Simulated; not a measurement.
System: a (010) slab cut from P2W (Cmc2_1), of composition P5W2 (not the bulk's), ended by P planes, 14 atoms in the cell.

```cif
data_structure
_symmetry_space_group_name_H-M 'P 1'
_symmetry_Int_Tables_number 1
_cell_length_a 3.1867
_cell_length_b 5.0052
_cell_length_c 27.2943
_cell_angle_alpha 90.000
_cell_angle_beta 90.000
_cell_angle_gamma 90.000
_cell_volume 435.35
loop_
_atom_site_label
_atom_site_type_symbol
_atom_site_fract_x
_atom_site_fract_y
_atom_site_fract_z
_atom_site_occupancy
P1 P 0.50000 0.21352 0.28087 1
P2 P 0.00000 0.70485 0.31012 1
W1 W 0.50000 0.00375 0.35906 1
P3 P 0.00000 0.39254 0.36667 1
P4 P 0.00000 0.86895 0.42629 1
W2 W 0.50000 0.49301 0.43537 1
P5 P 0.00000 0.18939 0.47971 1
P6 P 0.50000 0.68939 0.52029 1
W3 W 0.00000 0.99301 0.56463 1
P7 P 0.50000 0.36895 0.57371 1
P8 P 0.50000 0.89254 0.63333 1
W4 W 0.00000 0.50375 0.64094 1
P9 P 0.50000 0.20485 0.68988 1
P10 P 0.00000 0.71352 0.71913 1
```

DFT PBE, scalar-relativistic, plane waves, PAW, no spin polarisation, 11×7×1 k mesh, Gaussian smearing of 0.1 eV.

Predict the main features of the band structure. The path is X–Γ–Y–S–Γ.

A metal: 2 bands cross the Fermi level along this path. Bands cross the Fermi level on every line of the path. At Y the nearest levels lie 0.22 eV below and 0.38 eV above the Fermi level.

Spin-orbit coupling is left out, which matters for W.

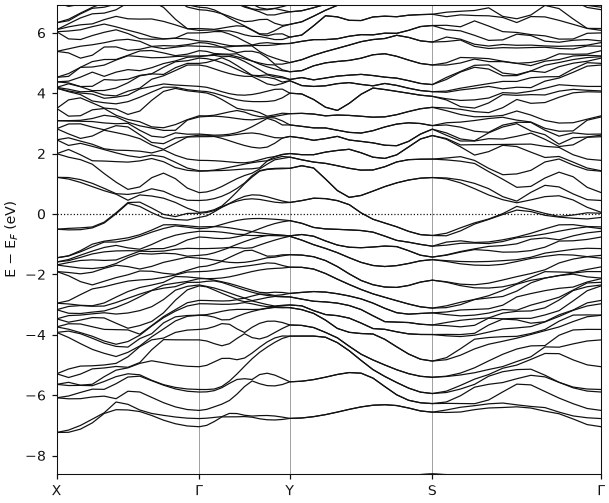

Band structure. Energies are counted from the Fermi level.

Run time: the PBE single point behind this (14 atoms in its input) took 4.1 min of wall time on 2 threads of Arm Neoverse V1, with a peak memory of 1.6 GiB. The command was `dft run input.yaml --threads 2 --pin off --max-ram 5632MiB --backend cpu --events-out ev --progress --plain --runs-dir out`. The host was shared, and the program was a development build.
